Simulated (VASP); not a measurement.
# Match the bands to the compounds

InP and InSb in one structure type (F4̄3m), both from a TB-mBJ calculation with spin–orbit coupling by VASP. They differ in one element alone, P and Sb, which stand in one column of the periodic table. Each panel has its zero at its own valence-band top.

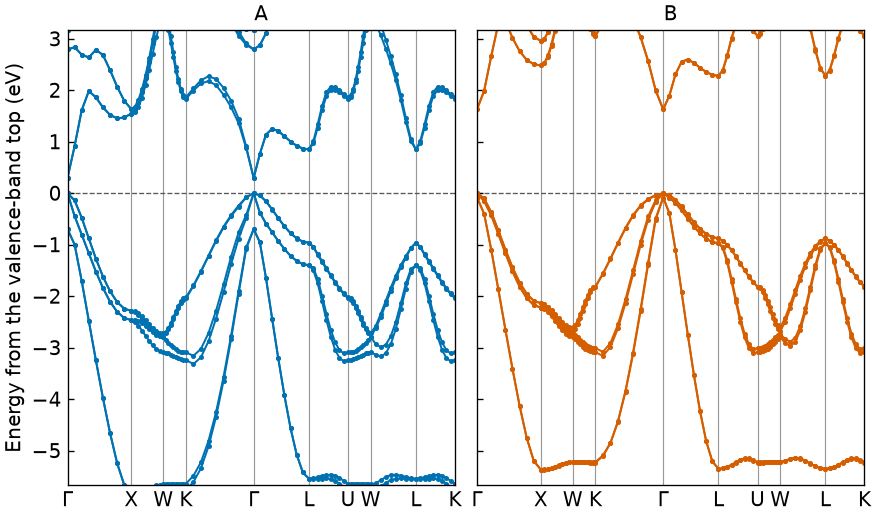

**Which panel shows which compound? The gap falls down the column in these runs.**

A is InSb and B is InP.

| compound | a (Å) | gap on the path (eV) | kind | valence top | conduction bottom |
| --- | --- | --- | --- | --- | --- |
| InP | 5.87 | 1.63 | direct | Γ | Γ |
| InSb | 6.48 | 0.29 | direct | Γ | Γ |

Both gaps are direct on this path. Spin–orbit coupling is included.

Wall times of the underlying runs (VASP, SCF and bands, TB-mBJ, spin-orbit, 2 atoms, k-mesh 6×6×6, cutoff 350 eV), all on 4 MPI ranks of Intel Xeon 6975P-C (Granite Rapids), shared host:

| formula | wall time |
| --- | --- |
| InP | 82 s |
| InSb | 64 s |
